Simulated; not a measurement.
## Run report: CrMo7S16 (charge −1), field-gradient calculation (part 1 of 2)

System: CrMo7S16 (defect cell, 24 atoms in the cell, total charge −1).
Method: DFT, PBE, plane waves, PAW, spin-polarised.

Figures and captions count atoms from 1; the log counts them from 0 in places.

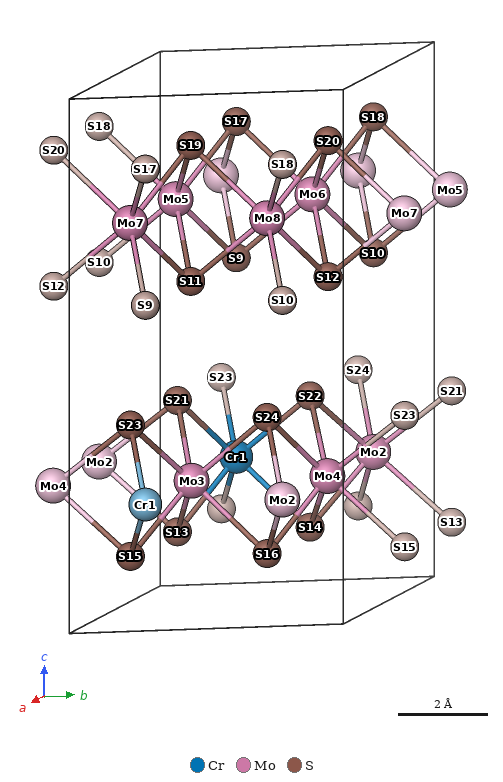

Figure 1. The input geometry (ball-and-stick view of the cell of the calculation, seen slightly off an axis; neighbours outside the cell are drawn fainter; atoms are numbered from 1 in the order of the input).

The input:
```yaml
crystal:
  lattice:
    - [6.338, 0.0, 0.0]
    - [-3.169, 5.4888690092, 0.0]
    - [0.0, 0.0, 12.324]
  atoms:
    - { symbol: Cr, position: [0.1666666667, 0.3333333333, 0.2503174987], spin: 3.0 }
    - { symbol: Mo, position: [0.1634424204, 0.8317212102, 0.2503146064] }
    - { symbol: Mo, position: [0.6682787898, 0.3365575796, 0.2503146064] }
    - { symbol: Mo, position: [0.6682787898, 0.8317212102, 0.2503146064] }
    - { symbol: Mo, position: [0.3329625334, 0.1670374666, 0.7504948674] }
    - { symbol: Mo, position: [0.3329625334, 0.6659250667, 0.7504948674] }
    - { symbol: Mo, position: [0.8340749333, 0.1670374666, 0.7504948674] }
    - { symbol: Mo, position: [0.8333333333, 0.6666666667, 0.7504886776] }
    - { symbol: S, position: [0.1666666667, 0.3333333333, 0.6229965196] }
    - { symbol: S, position: [0.1669528132, 0.8334764066, 0.623252506] }
    - { symbol: S, position: [0.6665235934, 0.3330471868, 0.623252506] }
    - { symbol: S, position: [0.6665235934, 0.8334764066, 0.623252506] }
    - { symbol: S, position: [0.3279090689, 0.1720909311, 0.1273995554] }
    - { symbol: S, position: [0.3279090689, 0.6558181377, 0.1273995554] }
    - { symbol: S, position: [0.8441818623, 0.1720909311, 0.1273995554] }
    - { symbol: S, position: [0.8333333333, 0.6666666667, 0.1229056166] }
    - { symbol: S, position: [0.1666666667, 0.3333333333, 0.8779917512] }
    - { symbol: S, position: [0.1669570268, 0.8334785134, 0.8777396864] }
    - { symbol: S, position: [0.6665214866, 0.3330429732, 0.8777396864] }
    - { symbol: S, position: [0.6665214866, 0.8334785134, 0.8777396864] }
    - { symbol: S, position: [0.3279217411, 0.1720782589, 0.3732340457] }
    - { symbol: S, position: [0.3279217411, 0.6558434822, 0.3732340457] }
    - { symbol: S, position: [0.8441565178, 0.1720782589, 0.3732340457] }
    - { symbol: S, position: [0.8333333333, 0.6666666667, 0.3777312326] }
magnetization:
  spin_polarized: true
total_charge: -1
kpoints:
  mp_grid: { grid: [4, 4, 2] }
scf:
  occupations: { method: fermi_dirac, width: 0.01 }
hamiltonian:
  xc: pbe
  pseudopotentials: { kind: paw }
output:
  forces: true
  stress: true
  populations: true
  efg:
    quadrupole_moments_barn: { Cr: -0.15, Mo: -0.022, S: -0.0694 }
    contact_densities: true
basis:
  ecutwfc: "33.1 Ry"
```

Run on 4 threads of Intel Xeon @ 2.50GHz (Skylake/Cascade Lake), 64 GiB of memory available, shared host.

Run as:
```bash
dft run input.yaml --threads 4 --pin off --max-ram 8192MiB --backend cpu --events-out ev --progress --plain --runs-dir out
```

Log:
```
Mo: output.efg is read without spin–orbit coupling, which moves field gradients at and beside such atoms by some per cent and up to a factor of two; PAW files take it under magnetization.noncollinear and magnetization.spin_orbit
Engine: dft, x86_64-unknown-linux-gnu
Pseudopotentials: kind: paw
Pseudopotential: Cr, paw, valence charge 14, recommended cutoff 420 eV (normal), Cr.paw
Pseudopotential: Mo, paw, valence charge 14, recommended cutoff 420 eV (normal), Mo.paw
Pseudopotential: S, paw, valence charge 6, recommended cutoff 420 eV (normal), S.paw
Functional definition: PBE
  parameter kappa = 0.804
  parameter beta = 0.06672455060314922
  exchange = pbe_x(kappa = kappa, mu = beta*pi^2/3)
  correlation = pbe_c(beta = beta)
Crystal: 24 atoms, lattice volume = 428.733 Å³
Basis set: ecut = 450.3484423711014 eV, 9199 PW (Γ), exchange–correlation on 90×90×180 points (8 copies of the dense FFT grid, shifted against one another)
Bands: 130, of which v1, the nominal top of the filled ones, is band 105 counted from 1 (104 counted from 0)
Symmetry: 6 space group operations
Space group: P3m1 (ITA 156), of the structure as read, at distance tolerance 7.5e-5 Å
Magnetic group: BNS 156.49 (UNI 1279), of the structure as read, at distance tolerance 7.5e-5 Å
k-points: 8 of 32 (time reversal used)
Non-local potential: Cr, projectors of the file, l = 0: 3, l = 1: 2, l = 2: 3, l = 3: 1
Non-local potential: Mo, projectors of the file, l = 0: 3, l = 1: 2, l = 2: 2, l = 3: 1
Non-local potential: S, projectors of the file, l = 0: 2, l = 1: 2, l = 2: 2
PAW form: soft (Blöchl's): semilocal exchange-correlation on the pseudo side does not see the compensation charge
PAW one-centre angular grid: Cr, 590 points (default); XC on 64 Gauss nodes
PAW one-centre angular grid: Mo, 590 points (default); XC on 64 Gauss nodes
PAW one-centre angular grid: S, 110 points (default); XC on 64 Gauss nodes
Starting moments: Σ|m| = 3 μB on 1 of 24 sites
Initial wavefunctions: pseudopotential atomic-orbital guess
Functional: x = pbe(κ = 0.804, μ = 0.2195149727645171), c = pbe(β = 0.06672455060314922)
SCF iter   1: F=—  HF=-52532.198564 eV  |F-HF|=—  |Δ(HF+E_count)|=         —  Δρ=5.71e-2 (↑5.71e-2 ↓5.52e-2)  dr2=1.65e2  dr2_m=1.66e-1  M=3.211 μB ∫|m|=3.282 μB  β_m=0.30  ethr=3.10e-3  ⟨swp⟩=6.0  Hψ=8112  notcnv=0  defer=9
Mixer restart at iter 1: flushing history
preconditioner: auto → Kerker (q_TF=auto, 2.420 Å⁻¹)  [metal: Δε(μ)=0.012 eV  Ē_g=8.717 eV  σ=0.010 eV  W_gap=0.28  n_scr=110 (ndim 8)  ℏωp=21.6 eV  f_vac=0.002  D(μ)=9.02/eV (n_scr^D=48)]
spin=Collinear: Kerker preconditioning applied to the charge; magnetization (m = ρ↑ − ρ↓) channel mixes plain (no charge-response kernel on spin).
SCF iter   2: F=—  HF=-52517.686575 eV  |F-HF|=—  |Δ(HF+E_count)|=    1.45e1  Δρ=3.16e-2 (↑3.16e-2 ↓3.12e-2)  dr2=3.77e1  dr2_m=8.67e-1  M=1.783 μB ∫|m|=2.147 μB  β_m=0.41  ethr=3.10e-3  ⟨swp⟩=3.0  Hψ=4160  notcnv=0  defer=262
SCF iter   3: F=—  HF=-52513.206779 eV  |F-HF|=—  |Δ(HF+E_count)|=    4.48e0  Δρ=1.46e-2 (↑1.25e-2 ↓1.46e-2)  dr2=8.10e0  dr2_m=3.41e-1  M=1.122 μB ∫|m|=1.811 μB  β_m=0.49  ethr=3.10e-3  ⟨swp⟩=3.0  Hψ=4052  notcnv=0  defer=281
SCF iter   4: F=—  HF=-52512.635601 eV  |F-HF|=—  |Δ(HF+E_count)|=   5.71e-1  Δρ=9.19e-3 (↑9.19e-3 ↓7.37e-3)  dr2=4.49e0  dr2_m=1.33e-1  M=1.000 μB ∫|m|=1.655 μB  β_m=0.71  ethr=3.10e-3  ⟨swp⟩=2.1  Hψ=2377  notcnv=0  defer=285
SCF iter   5: F=—  HF=-52512.153157 eV  |F-HF|=—  |Δ(HF+E_count)|=   4.82e-1  Δρ=5.69e-3 (↑5.69e-3 ↓2.75e-3)  dr2=2.18e0  dr2_m=3.27e-2  M=1.000 μB ∫|m|=1.587 μB  β_m=0.73  ethr=2.15e-3  ⟨swp⟩=2.8  Hψ=3882  notcnv=0  defer=292
SCF iter   6: F=—  HF=-52511.885408 eV  |F-HF|=—  |Δ(HF+E_count)|=   2.68e-1  Δρ=5.13e-3 (↑5.13e-3 ↓3.01e-3)  dr2=1.29e0  dr2_m=4.09e-2  M=1.000 μB ∫|m|=1.539 μB  β_m=0.75  ethr=1.04e-3  ⟨swp⟩=3.5  Hψ=2459  notcnv=0  defer=294
SCF iter   7: F=—  HF=-52511.635359 eV  |F-HF|=—  |Δ(HF+E_count)|=   2.50e-1  Δρ=4.37e-3 (↑4.37e-3 ↓3.14e-3)  dr2=3.65e-1  dr2_m=5.91e-3  M=0.979 μB ∫|m|=1.447 μB  β_m=0.72  ethr=6.15e-4  ⟨swp⟩=4.1  Hψ=2792  notcnv=0  defer=299
SCF iter   8: F=—  HF=-52511.658373 eV  |F-HF|=—  |Δ(HF+E_count)|=   2.30e-2  Δρ=1.90e-3 (↑1.90e-3 ↓1.63e-3)  dr2=1.54e-1  dr2_m=2.03e-3  M=0.946 μB ∫|m|=1.392 μB  β_m=0.85  ethr=1.75e-4  ⟨swp⟩=3.6  Hψ=4015  notcnv=0  defer=287
SCF iter   9: F=—  HF=-52511.665571 eV  |F-HF|=—  |Δ(HF+E_count)|=   7.20e-3  Δρ=3.74e-3 (↑3.74e-3 ↓1.44e-3)  dr2=1.08e-1  dr2_m=1.67e-2  M=0.687 μB ∫|m|=1.144 μB  β_m=0.87  ethr=7.39e-5  ⟨swp⟩=4.1  Hψ=4041  notcnv=0  defer=291
SCF iter  10: F=—  HF=-52511.670348 eV  |F-HF|=—  |Δ(HF+E_count)|=   4.78e-3  Δρ=2.98e-3 (↑2.98e-3 ↓1.69e-3)  dr2=9.92e-2  dr2_m=1.73e-2  M=0.578 μB ∫|m|=1.033 μB  β_m=0.94  ethr=5.17e-5  ⟨swp⟩=3.7  Hψ=3247  notcnv=0  defer=289
SCF iter  11: F=—  HF=-52511.686385 eV  |F-HF|=—  |Δ(HF+E_count)|=   1.60e-2  Δρ=5.21e-3 (↑5.21e-3 ↓3.65e-3)  dr2=3.28e-1  dr2_m=6.64e-2  M=0.981 μB ∫|m|=1.322 μB  β_m=0.63  ethr=4.75e-5  ⟨swp⟩=3.8  Hψ=2951  notcnv=0  defer=288  recentre
SCF iter  12: F=—  HF=-52511.662229 eV  |F-HF|=—  |Δ(HF+E_count)|=   2.42e-2  Δρ=1.13e-3 (↑1.04e-3 ↓1.13e-3)  dr2=9.43e-3  dr2_m=4.23e-3  M=0.636 μB ∫|m|=1.058 μB  β_m=0.60  ethr=4.75e-5  ⟨swp⟩=3.2  Hψ=2700  notcnv=0  defer=288
SCF iter  13: F=—  HF=-52511.662207 eV  |F-HF|=—  |Δ(HF+E_count)|=   2.16e-5  Δρ=1.15e-3 (↑1.15e-3 ↓6.73e-4)  dr2=1.33e-2  dr2_m=3.00e-3  M=0.759 μB ∫|m|=1.132 μB  β_m=0.60  ethr=4.51e-6  ⟨swp⟩=2.6  Hψ=3079  notcnv=0  defer=288
SCF iter  14: F=—  HF=-52511.661869 eV  |F-HF|=—  |Δ(HF+E_count)|=   3.38e-4  Δρ=6.82e-4 (↑6.82e-4 ↓6.10e-4)  dr2=3.73e-3  dr2_m=1.56e-3  M=0.639 μB ∫|m|=1.036 μB  β_m=0.66  ethr=4.51e-6  ⟨swp⟩=2.7  Hψ=2236  notcnv=0  defer=288
SCF iter  15: F=—  HF=-52511.661479 eV  |F-HF|=—  |Δ(HF+E_count)|=   3.90e-4  Δρ=2.10e-4 (↑2.10e-4 ↓1.23e-4)  dr2=2.51e-4  dr2_m=1.01e-4  M=0.667 μB ∫|m|=1.052 μB  β_m=0.83  ethr=1.79e-6  ⟨swp⟩=1.5  Hψ=2107  notcnv=0  defer=288
SCF iter  16: F=—  HF=-52511.661477 eV  |F-HF|=—  |Δ(HF+E_count)|=   1.50e-6  Δρ=1.02e-4 (↑9.16e-5 ↓1.02e-4)  dr2=1.62e-4  dr2_m=2.94e-5  M=0.667 μB ∫|m|=1.050 μB  β_m=0.72  ethr=1.20e-7  ⟨swp⟩=2.0  Hψ=3072  notcnv=0  defer=288
SCF iter  17: F=—  HF=-52511.661465 eV  |F-HF|=—  |Δ(HF+E_count)|=   1.20e-5  Δρ=3.76e-5 (↑3.76e-5 ↓3.27e-5)  dr2=1.39e-5  dr2_m=4.39e-6  M=0.672 μB ∫|m|=1.053 μB  β_m=0.73  ethr=7.75e-8  ⟨swp⟩=1.0  Hψ=2080  notcnv=0  defer=288
SCF iter  18: F=—  HF=-52511.661473 eV  |F-HF|=—  |Δ(HF+E_count)|=   7.45e-6  Δρ=5.40e-6 (↑5.40e-6 ↓4.76e-6)  dr2=8.24e-7  dr2_m=5.15e-8  M=0.673 μB ∫|m|=1.053 μB  β_m=0.83  ethr=6.64e-9  ⟨swp⟩=1.9  Hψ=2234  notcnv=0  defer=288
SCF iter  19: F=—  HF=-52511.661473 eV  |F-HF|=—  |Δ(HF+E_count)|=   9.88e-8  Δρ=8.61e-6 (↑8.61e-6 ↓2.38e-6)  dr2=4.93e-7  dr2_m=9.44e-8  M=0.674 μB ∫|m|=1.054 μB  β_m=0.92  ethr=3.94e-10  ⟨swp⟩=2.0  Hψ=3322  notcnv=0  defer=288
SCF iter  20: F=—  HF=-52511.661473 eV  |F-HF|=—  |Δ(HF+E_count)|=   5.60e-9  Δρ=2.39e-6 (↑2.39e-6 ↓9.98e-7)  dr2=9.84e-8  dr2_m=8.13e-9  M=0.674 μB ∫|m|=1.054 μB  β_m=0.88  ethr=2.36e-10  ⟨swp⟩=2.0  Hψ=3758  notcnv=0  defer=288
SCF iter  21: F=—  HF=-52511.661473 eV  |F-HF|=—  |Δ(HF+E_count)|=   2.04e-9  Δρ=6.26e-7 (↑6.26e-7 ↓5.98e-7)  dr2=1.40e-8  dr2_m=6.70e-11  M=0.674 μB ∫|m|=1.054 μB  β_m=0.84  ethr=4.71e-11  ⟨swp⟩=2.0  Hψ=2508  notcnv=0  defer=288
SCF iter  22: F=—  HF=-52511.661473 eV  |F-HF|=—  |Δ(HF+E_count)|=   1.78e-9  Δρ=2.17e-6 (↑2.17e-6 ↓9.50e-7)  dr2=8.81e-8  dr2_m=1.68e-9  M=0.674 μB ∫|m|=1.054 μB  β_m=0.80  ethr=6.69e-12  ⟨swp⟩=9.2  Hψ=9281  notcnv=0
SCF iter  23: F=-52511.661473 eV  HF=-52511.661473 eV  |F-HF|=3.75e-8  |Δ(HF+E_count)|=   1.32e-9  Δρ=1.52e-6 (↑1.52e-6 ↓6.27e-7)  dr2=3.92e-8  dr2_m=9.57e-10  M=0.674 μB ∫|m|=1.054 μB  ethr=6.69e-12  ⟨swp⟩=3.0  Hψ=3908  notcnv=0
SCF 1 converged in 23 iterations: F = -52511.661473 eV  dr2 = 3.92e-8
  greatest PAW one-centre occupation: 1.000 electrons in one spin orbital (limit 2), on the Cr atom at site 0 (counted from 0), in its partial waves of l = 0
```

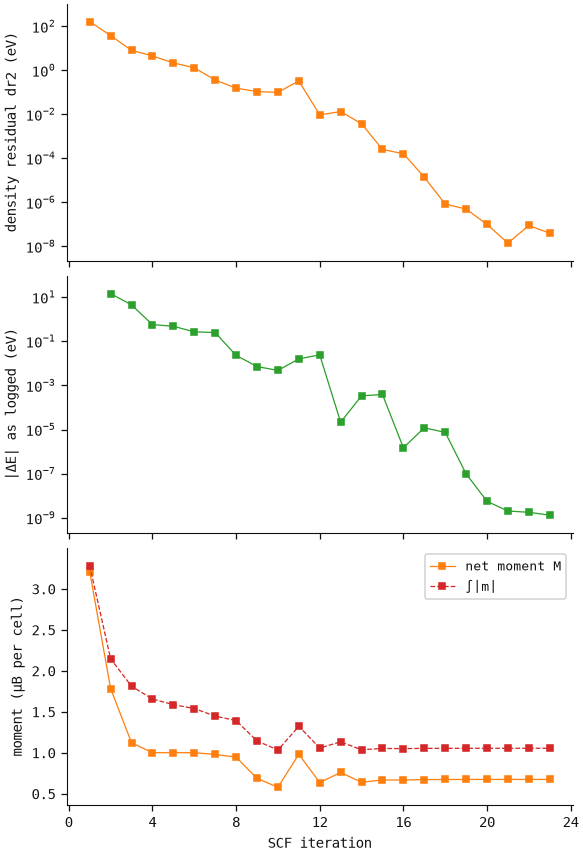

Figure 2. Convergence of the self-consistent field: density residual dr2, size of the energy change and magnetic moment against the SCF iteration. The residual falls unevenly and jumps up by a factor of two or more 2 times on the way down. The net moment goes from 3.2 to 0.7 μB per cell.

```
SCF converged after 23 iterations
Magnetization: 0.6743 μB (104.8371 up, 104.1629 down)
Absolute magnetization: 1.0575 μB (∫|ρ↑−ρ↓|, with the PAW one-centre terms)
Spin contamination: 0.1083 ħ² per cell (⟨S²⟩ above its minimum at these occupations)
Per-site moments (μB) at R_I (Å): [(0.6671068681643657, 0.9610377600566674), (-0.005583974035641882, 0.9890168797088802), (-0.005583974035641969, 0.9890168797088802), (-0.005583974035641956, 0.9890168797088802), (0.008585897964736387, 0.9935631057036698), (0.008585897964736407, 0.99356310570367), (0.008585897964736428, 0.99356310570367), (0.012891725261205857, 0.9944653650408442), (0.0011488213163233848, 0.9935679608006343), (0.0011984458010994088, 0.9943874100578763), (0.0011984458010994123, 0.9943874100578763), (0.0011984458010994574, 0.9943874100578763), (-0.01054346648524959, 0.9610377600566674), (-0.010543466485249632, 0.9610377600566676), (-0.01054346648524955, 0.9610377600566674), (-0.002013432991090383, 0.9890168797088802), (0.0011457824668302497, 0.9935631057036698), (0.0012013563993895466, 0.9943919311688939), (0.0012013563993896075, 0.9943919311688937), (0.0012013563993895058, 0.9943919311688941), (-0.010550057607738257, 0.961076743555958), (-0.010550057607738203, 0.9610767435559581), (-0.010550057607738255, 0.9610767435559577), (-0.0020125207587992334, 0.9890423037015844)]
Free energy (F): -52511.661473 eV
Harris-Foulkes:  -52511.661473 eV  (|F-HF|=3.75e-8)
Internal energy: -52511.656519 eV  (E = F + TS)
E sigma→0 (E₀):  -52511.658996 eV
Entropy (-TS):   -0.004954 eV (-0.206 meV/atom)
Fermi energy:    11.588524 eV
--- Per-component energies (eV) ---
  E_band       = -1353.133834
  E_kinetic    = 5169.475677
  E_local      = -16608.607307  (includes V_loc(G=0)·N_el)
  E_nonlocal   = 1534.210077
  E_hartree    = 6539.846450
  E_xc         = -2994.854670
  E_vxc        = -3203.133546  (∫ρ·V_xc dr)
  E_paw        = -33208.154775  (= ΣΔE_a)
  E_vpaw       = -1324.765795  (= ΣTr[D̂ρ^β])
  E_aug_tail   = 0.000504  (compensation charges beyond the density's cutoff)
  E_ewald      = -12943.572475
  E_smearing   = -0.004954  (= −TS)
  E_closure    = -0.000000  (closes the sum)
  E_deformation_potential = -16.754675  (in the stress; not in F)
  Σ components = -52511.661473   (vs F -52511.661473, Δ=0.00e0)
--- Forces (eV/Å), atoms counted from 1 ---
  atom   1  Cr     0.00000000     0.00000000     0.00131163
  atom   2  Mo    -0.00075903    -0.00043823     0.00092035
  atom   3  Mo    -0.00000000     0.00087645     0.00092035
  atom   4  Mo     0.00075903    -0.00043823     0.00092035
  atom   5  Mo    -0.00096768     0.00055869    -0.00059169
  atom   6  Mo     0.00000000    -0.00111738    -0.00059169
  atom   7  Mo     0.00096768     0.00055869    -0.00059169
  atom   8  Mo     0.00000000     0.00000000     0.00177031
  atom   9  S      0.00000000     0.00000000    -0.00190565
  atom  10  S     -0.00107678    -0.00062168    -0.00525209
  atom  11  S      0.00000000     0.00124336    -0.00525209
  atom  12  S      0.00107678    -0.00062168    -0.00525209
  atom  13  S     -0.00130309     0.00075234    -0.00201820
  atom  14  S     -0.00000000    -0.00150468    -0.00201820
  atom  15  S      0.00130309     0.00075234    -0.00201820
  atom  16  S     -0.00000000    -0.00000000     0.00542892
  atom  17  S      0.00000000     0.00000000     0.00053232
  atom  18  S     -0.00158928    -0.00091757     0.00316596
  atom  19  S      0.00000000     0.00183515     0.00316596
  atom  20  S      0.00158928    -0.00091757     0.00316596
  atom  21  S     -0.00266891     0.00154090     0.00309713
  atom  22  S     -0.00000000    -0.00308179     0.00309713
  atom  23  S      0.00266891     0.00154090     0.00309713
  atom  24  S     -0.00000000    -0.00000000    -0.00510246
  max |Σ_I F_I| component: 5.63e-7 eV/Å
--- Stress (GPa, compression-positive) ---
        0.687166      -0.000000      -0.000000
        0.000000       0.687166      -0.000000
       -0.000000      -0.000000       2.046646
  P = ⅓ Tr σ = 1.1403 GPa (11.403 kbar)
```

Timing: the run behind this (24 atoms in its input) took 69 s of wall time on 4 threads of Intel Xeon Platinum 8259CL (Skylake/Cascade Lake). The machine was shared, so the time is rough. The program was a development build.
